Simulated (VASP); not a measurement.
# ZrO2: pressure against volume, fitted and tested on a withheld row

System: ZrO2, 1 Zr and 2 O in the cell, space group Fm-3m. From the study “A VASP study of ZrO2 (rev-vdW-DF2): structure first, properties next”.

Method: rev-vdW-DF2; plane waves and PAW (Zr_sv, O) (VASP 6.6.1). Settings shared by all rows: PAW datasets (Zr_sv, O), PAW release PBE 64, 7×7×7 k-mesh, ENCUT 520 eV, ISMEAR 0, SIGMA 0.05 eV. Semilocal functionals usually underestimate gaps. Spin-orbit coupling is left out; it would split some degenerate bands. No search among competing phases was made, and a listed structure need not be the one stable at ambient conditions. All values are for a static lattice at zero temperature.

Each row is one run; the cell is scaled evenly and the fractional positions agree within 0.0002.

The table, with one value held back:

```tsv
volume (Å³/atom)	pressure (GPa)
10.372	17.23
10.593	10.85
10.813	5.11
11.034	-0.06
11.255	-4.72
11.475	?
11.696	-12.72
```

What pressure should the row at volume = 11.475 Å³/atom hold? Fit a suitable law to the other rows.

**Law.** The bulk modulus is B = −dP/d ln V, and it changes with volume, so the pressure is fitted as a parabola in u = ln(V/11.034). In symbols, P = c0 + c1 u + c2 u², with pressure in GPa.

**Fit.** Least squares on 6 rows gives c0 = -0.067138, c1 = -247.083 and c2 = 518.584.

```tsv
volume (Å³/atom)	u	computed	fit	computed − fit
10.372	-0.061872	17.23	17.205	0.025
10.593	-0.040788	10.85	10.874	-0.024
10.813	-0.020232	5.11	5.144	-0.034
11.034	0	-0.06	-0.067	0.007
11.255	0.019831	-4.72	-4.763	0.043
11.696	0.058265	-12.72	-12.703	-0.017
```

At V = 11.034, where u = 0, the slope gives B = −dP/d ln V = 247 GPa. The fit crosses zero pressure at u = -2.7e-4, V = 11.03 Å³/atom.

**Prediction.** At volume = 11.475 Å³/atom, u = 0.039189, so the law predicts -8.954 GPa. The computed value is -8.91 GPa, 0.044 above the prediction (0.5 % of it). The row lies between fitted rows, so this is an interpolation. The miss is 1.6 times the rms residual of the fit, 0.027.

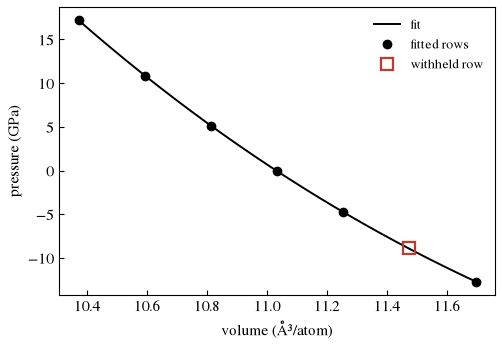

The rows, the fitted law and the withheld row.

Measured cost of this study's runs, whether or not they are used above (VASP, SCF, rev-vdW-DF2, ZrO2, 3 atoms, k-mesh 7×7×7, cutoff 520 eV): 7 runs, 41 to 54 s each, on 2 MPI ranks of Intel Xeon Platinum 8488C (Sapphire Rapids), shared host.

[Lines on the potential files, build, host, timing and source positions are cut from VASP's logs without a mark.]

[Logs are printed without paths, hosts, clocks, repeated set-up lines and the standing remarks that a program may print on its own settings, such as how far it seeks lower states.]

[Hosts, paths, dates, database ids (printed as entryN), source tags and the programs' standing remarks are cut or masked in the printed files.]

[A measured line is paired with the nearest computed mode of its activity, which favours agreement.]

[In band tables of VASP the shares of atoms and orbitals are scaled to a sum of 1 inside the atoms' spheres.]
